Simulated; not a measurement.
# vanadium_Si (−1) in a 108-atom cell of SiC (P6_3mc), part 2 of 2

Aim: the structure, spin and electronic states of vanadium_Si in SiC (P6_3mc) with charge −1. The model is a cell of 108 host atoms with 1 Si taken out and 1 V put in.

Plane-wave PAW DFT, r2SCAN; relaxation and single points of a defect supercell at fixed charge in a uniform background.

So far: The structure; Relaxation, r2SCAN.

## Step 3: Single point on the relaxed structure

Level of this step: plane-wave PAW DFT, r2SCAN; single point of a charged defect supercell on the structure relaxed with r2SCAN; PAW set soft_1.

Defect states can disperse in a cell of this size, so the energy is taken again at a 2×2×2 shifted mesh, on the relaxed structure. This run also reports how far each state near the gap is spread, and the spin density at the nuclei.

The sampling is now a 2×2×2 shifted mesh.

qm1_M2.point/input.yaml

```yaml
crystal:
  checkpoint: "../qm1_M2.relax.run"
  host: checkpoint
total_charge: -1
basis:
  ecutwfc: 500
  xc_grid: 2
hamiltonian:
  xc: r2scan
  pseudopotentials: { kind: paw, paw: { folder: soft_1 } }
kpoints:
  mp_grid: { grid: [2, 2, 2], shift: [0.5, 0.5, 0.5] }
magnetization:
  spin_polarized: true
  initial_magnetization: 2
  spin_locking: { lock_magnetization: hard }
scf:
  occupations: { method: fermi_dirac, width: 0.01 }
  max_iter: 60
output:
  forces: true
  eigenvalues: true
  charged_corrections:
    epsilon: [7.09, 7.09, 7.35]
    static_epsilon: [10.43, 10.43, 10.95]
    defect_position: [0.666667, 0.666667, 0.499722]
  eigenstates: { localisation: true }
  populations: true
  efg: {}
checkpoint:
  read: "../qm1_M2.relax.run"
  write: "../qm1_M2.point.run"
  compress: false
  write_wavefunctions: false
  write_every: 100000
```

The run is started by

```sh
> dft run input.yaml --threads 4 --pin off --max-ram 15073MiB --backend cpu --events-out ev --progress --plain --runs-dir out
```

Numbers of over 12 decimals in the logs are rounded to 6 here.

Log:

```text
[...]
crystal.checkpoint: the structure is that of <dir>, a `relax` run, at its step 5: its result, under r2scan at a charge of -1 e; 108 atoms read, 0 with a starting moment; crystal.structure_sha256 for this input is
[...]
Crystal: 108 atoms, lattice volume = 1116.095 Å³
Basis set: ecut = 500 eV, 28399 PW (Γ), exchange–correlation on 144×144×240 points (8 copies of the dense FFT grid, shifted against one another)
Bands: 330, of which v1, the nominal top of the filled ones, is band 221 counted from 1 (220 counted from 0)
Symmetry: 1 space group operations
[...]
k-points: 4 of 8 (time reversal used)
[...]
Stability of the state it starts from, as read at its close in the collinear treatment: not read, because the mixer in use, unlike msr1, does not test its closes by its own steps (another_mixer); its run was given moments
Starting moments: Σ|m| = 2 μB on 108 of 108 sites; this step starts from the density that it was given
[...]
SCF iter   9: F=-50396.634946 eV  HF=-50396.634946 eV  |F-HF|=4.65e-8  |Δ(HF+E_count)|=   7.83e-7  Δρ=1.89e-6 (↑1.89e-6 ↓1.75e-6)  dr2=8.49e-8  dr2_τ=1.12e-9  dr2_m=4.66e-9  M=2.000 μB ∫|m|=2.292 μB  ethr=2.26e-11  ⟨swp⟩=7.1  Hψ=11101  notcnv=0
SCF 1 converged in 9 iterations: F = -50396.634946 eV  dr2 = 8.49e-8
[...]
this state was not tested for a lower state beside it, because the mixer in use, unlike msr1, does not test its closes by its own steps (another_mixer; see scf.mixing.algorithm and scf.lower_state_search)
SCF converged after 9 iterations
Magnetization: 2.0000 μB (222.0000 up, 220.0000 down)
Absolute magnetization: 2.2940 μB (∫|ρ↑−ρ↓|, with the PAW one-centre terms)
[...]
Per-site moments (μB) at R_I (Å): [(8.905214727269127e-6, 0.776424), (0.000143624, 0.775924), (0.000508522, 0.777247), [... 105 left out ...]
Free energy (F): -50396.634946 eV
[...]
Internal energy: -50396.634946 eV  (E = F + TS)
E sigma→0 (E₀):  -50396.634946 eV
Fermi energy:    11.632070 (↑ 11.632123, ↓ 10.736720) eV
[...]
--- Forces (eV/Å), atoms counted from 1 ---
  atom   1  Si     0.04247587    -0.02170423     0.03705869
  atom   2  Si    -0.04650397     0.03011662     0.04408355
  [... 2 atoms left out ...]
  atom   5  Si    -0.07401488    -0.00615279    -0.05633814
  [... 23 atoms left out ...]
  atom  29  Si     0.08919179    -0.03042793     0.01333567
  [... 23 atoms left out ...]
  atom  53  Si    -0.02867729     0.06544610    -0.05566916
  [... 5 atoms left out ...]
  atom  59  C     -0.05857907     0.04611443    -0.04666593
  [... 11 atoms left out ...]
  atom  71  C     -0.08798310     0.04846204    -0.02693515
  [... 17 atoms left out ...]
  atom  89  Si     0.07214971    -0.05962084     0.01088881
  [... 9 atoms left out ...]
  atom  99  Si     0.05932537     0.00167235     0.08560140
  [... 1 atom left out ...]
  atom 101  V      0.14017319    -0.08005900     0.11646508
  [... 2 atoms left out ...]
  atom 104  C      0.12588205    -0.06542558    -0.10284043
  [... 2 atoms left out ...]
  atom 107  C     -0.07052585     0.01950929    -0.05094427
  [... 1 atom left out ...]
  max |Σ_I F_I| component: 8.55e-2 eV/Å
--- PAW observables at the nuclei: V_zz in 10²¹ V/m², potentials from the cell's mean, atoms counted from 1 ---
  [... 8 lines on atoms farther from the defect left out ...]
  atom   5  Si V_zz =    -1.047481   η = 0.7639   by run symmetry: allowed
            electrostatic potential = -1361.772147 V   contact ρ = 12850.752094 e/Å³   contact ρ_s (e/Å³): all electrons +0.240567, valence +0.236112
  [... 46 lines on atoms farther from the defect left out ...]
  atom  29  Si V_zz =    -1.144231   η = 0.5823   by run symmetry: allowed
[...]
atom  53  Si V_zz =    -1.044573   η = 0.7625   by run symmetry: allowed
[...]
atom  59  C  V_zz =    -1.443307   η = 0.0645   by run symmetry: allowed
[...]
atom  71  C  V_zz =    -1.505991   η = 0.1004   by run symmetry: allowed
[...]
atom  89  Si V_zz =    -1.145175   η = 0.5862   by run symmetry: allowed
[...]
atom  99  Si V_zz =    -1.275988   η = 0.1155   by run symmetry: allowed
[...]
atom 101  V  V_zz =    -0.650656   η = 0.4973   by run symmetry: allowed
[...]
atom 104  C  V_zz =    -1.398054   η = 0.0146   by run symmetry: allowed
[...]
atom 107  C  V_zz =    -1.443323   η = 0.0637   by run symmetry: allowed
[...]
F Makov-Payne    = n/a  (the rows are of the electrons' constant alone; dft place-levels tells what screens the charge)
[...]
--- Band table (eV; the first three rows and the last of 8) ---
[...]
[... further k-points left out ...]
--- Löwdin populations: 108 sites ---
  site symbol       q [e]    m [muB]
     0     Si      2.9394     0.0001
     1     Si      2.9414     0.0006
  [... 2 atoms left out ...]
     4     Si      2.9631     0.0150
  [... 23 atoms left out ...]
    28     Si      2.9619     0.0151
  [... 23 atoms left out ...]
    52     Si      2.9631     0.0150
  [... 5 atoms left out ...]
    58      C      5.0352    -0.0434
  [... 11 atoms left out ...]
    70      C      5.0329    -0.0464
  [... 17 atoms left out ...]
    88     Si      2.9620     0.0151
  [... 9 atoms left out ...]
    98     Si      2.9622     0.0133
  [... 1 atom left out ...]
   100      V     11.9389     1.9195
  [... 2 atoms left out ...]
   103      C      5.0516    -0.0338
  [... 2 atoms left out ...]
   106      C      5.0354    -0.0433
  [... 1 atom left out ...]
  spilling = 0.010072 (of n_electrons = 442.000000)
```

The job ended after 8.4 min (4 threads of Arm Neoverse V1, shared host; peak memory 9.2 GiB).

Under r2SCAN at a 2×2×2 shifted mesh the largest force component on this structure is 0.14 eV/Å, so it isn't at rest in these settings.

From eigenstates.tsv, first k-point; energies on the run's zero. The participation number counts the atoms that a state is spread over, of 108; bands count from 0.

| spin | band | energy (eV) | occupation | participation | largest share on | share |
| --- | --- | --- | --- | --- | --- | --- |
| down | 214 | 8.882 | 1.00 | 58.8 | C104 | 0.05 |
| down | 215 | 8.954 | 1.00 | 69.2 | C71 | 0.03 |
| down | 216 | 9.037 | 1.00 | 66.7 | C11 | 0.03 |
| down | 217 | 9.108 | 1.00 | 48.4 | C107 | 0.09 |
| down | 218 | 9.245 | 1.00 | 19.6 | C59 | 0.13 |
| down | 219 | 9.299 | 1.00 | 20.6 | C71 | 0.14 |
| down | 220 | 12.205 | 0.00 | 77.6 | V101 | 0.06 |
| down | 221 | 12.255 | 0.00 | 89.4 | V101 | 0.03 |
| down | 222 | 12.516 | 0.00 | 85.2 | V101 | 0.04 |
| down | 223 | 12.567 | 0.00 | 80.3 | V101 | 0.05 |
| down | 224 | 12.770 | 0.00 | 79.4 | V101 | 0.06 |
| up | 216 | 9.013 | 1.00 | 67.6 | C107 | 0.03 |
| up | 217 | 9.063 | 1.00 | 44.0 | C107 | 0.07 |
| up | 218 | 9.143 | 1.00 | 24.5 | V101 | 0.11 |
| up | 219 | 9.214 | 1.00 | 48.5 | V101 | 0.07 |
| up | 220 | 11.167 | 1.00 | 2.0 | V101 | 0.71 |
| up | 221 | 11.259 | 1.00 | 2.0 | V101 | 0.71 |
| up | 222 | 12.105 | 0.00 | 37.4 | V101 | 0.13 |
| up | 223 | 12.214 | 0.00 | 58.1 | V101 | 0.09 |
| up | 224 | 12.498 | 0.00 | 64.9 | V101 | 0.07 |
| up | 225 | 12.510 | 0.00 | 50.5 | V101 | 0.11 |
| up | 226 | 12.689 | 0.00 | 41.1 | V101 | 0.13 |

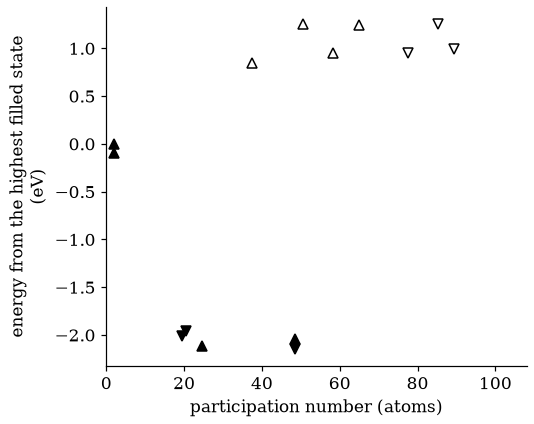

States next to the filling edge at the first k-point: energy against spread. Filled marks are occupied, open marks empty; triangles up and down are the spins.

Under r2SCAN at the first k-point of a 2×2×2 shifted mesh, the highest filled state is spin up, spread over 2 of 108 atoms, and the lowest empty one, 0.85 eV above it, is spin up, spread over 37 of 108 atoms.

Valence electrons by atom (Löwdin), nearest atoms first, with the excess over far atoms of the same element, which can also hold differences between inequivalent host sites (the log counts sites from 0):

| atom | distance from the centre (Å) | electrons | excess |
| --- | --- | --- | --- |
| V101 | 0.03 | 11.939 | - |
| C107 | 1.99 | 5.035 | 0.053 |
| C59 | 2.00 | 5.035 | 0.053 |
| C71 | 2.01 | 5.033 | 0.051 |
| C104 | 2.04 | 5.052 | 0.070 |
| Si29 | 3.07 | 2.962 | 0.013 |
| Si89 | 3.07 | 2.962 | 0.013 |
| Si5 | 3.08 | 2.963 | 0.014 |

The largest moments in the atoms' spheres: V101 1.37, C71 -0.02, C59 -0.02, C107 -0.02, C104 -0.02, Si65 0.00 μB.

Isotropic hyperfine couplings from the contact spin densities (Fermi contact term with core polarisation, no dipolar part), the largest:

| atom | isotope | distance from the centre (Å) | contact spin density (e/Å³) | A (MHz) |
| --- | --- | --- | --- | --- |
| V101 | 51V | 0.03 | -0.671 | -58.5 |
| Si51 | 29Si | 3.09 | 0.290 | -19.1 |
| Si99 | 29Si | 3.09 | 0.290 | -19.1 |
| Si63 | 29Si | 3.09 | 0.286 | -18.9 |
| Si65 | 29Si | 3.09 | 0.245 | -16.1 |
| Si77 | 29Si | 3.09 | 0.245 | -16.1 |
| Si53 | 29Si | 3.08 | 0.241 | -15.8 |
| Si5 | 29Si | 3.08 | 0.241 | -15.8 |
| Si89 | 29Si | 3.07 | 0.240 | -15.8 |
| Si29 | 29Si | 3.07 | 0.240 | -15.8 |

From the caveats of place-levels on the r2SCAN run of this state at a 2×2×2 shifted mesh, each cut to its opening words:

- charge −1 (2 μB): flagged: stability check not made

## Step 4: Results

```
charge                                                                 : −1
total moment                                                           : 2.00 μB, locked in the input
energy gained in the first finished relaxation of this state as set up : 4.22 eV, from the randomly displaced start
largest displacement from the ideal sites                              : 0.14 Å
neighbours of V101                                                     : C 2.00, C 2.01, C 2.01, C 2.01, Si 3.07, Si 3.07, Si 3.07, Si 3.07, Si 3.07, Si 3.08, Si 3.08, Si 3.09, Si 3.09, Si 3.10 Å
correction by place-levels, image charge and alignment (r2SCAN)        : 0.08 eV
move of V101 off its site                                              : 0.03 Å
highest filled state at the first k-point                              : spin up, spread over 2 of 108 atoms
lowest empty state at the first k-point                                : 0.85 eV above it, spin up, spread over 37 of 108 atoms
largest moment in an atom's sphere                                     : 1.37 μB on V101
largest contact hyperfine coupling                                     : -58 MHz (51V, V101)
```

At charge −1 the cell relaxes by 4.22 eV from its start (a figure that depends in part on that start) in its first finished relaxation; after the last one (r2SCAN) atoms stand up to 0.14 Å from the ideal sites; at the first k-point the highest filled state is spread over 2 of 108 atoms and the lowest empty one lies 0.85 eV above it. place-levels (r2SCAN) holds charge −1 at 2 μB (lowest) and 0 μB (1.06 eV over the lowest), and puts (0/−1) at 1.79 eV above the valence top, with a gap of 2.37 eV. The energy fell by 4.224 eV from the randomly displaced start; against the sites as typed, C104 ends farthest off, by 0.14 Å, once the mean shift is taken out. Against a neutral run at the same places, place-levels reads the difference in charge as narrow (1.03 Å where it is widest against the cell, wide from 1.39 Å); the carrier so read can be that of either run. Limits: r2SCAN makes the gap too small and tends to spread out bound carriers; force components of up to 0.14 eV/Å remain in a run at the final settings.

[Logs are printed without paths, hosts, clocks, repeated set-up lines and the standing remarks that a program may print on its own settings, such as how far it seeks lower states.]

[Hosts, paths, dates, database ids (printed as entryN), source tags and the programs' standing remarks are cut or masked in the printed files.]

[A defect's name tells the site on which it was built; relaxed atoms can leave that site.]

[For some hosts the program warned that the k-mesh of the response run may be too coarse for force constants and the static dielectric constant; such warnings are not shown here.]
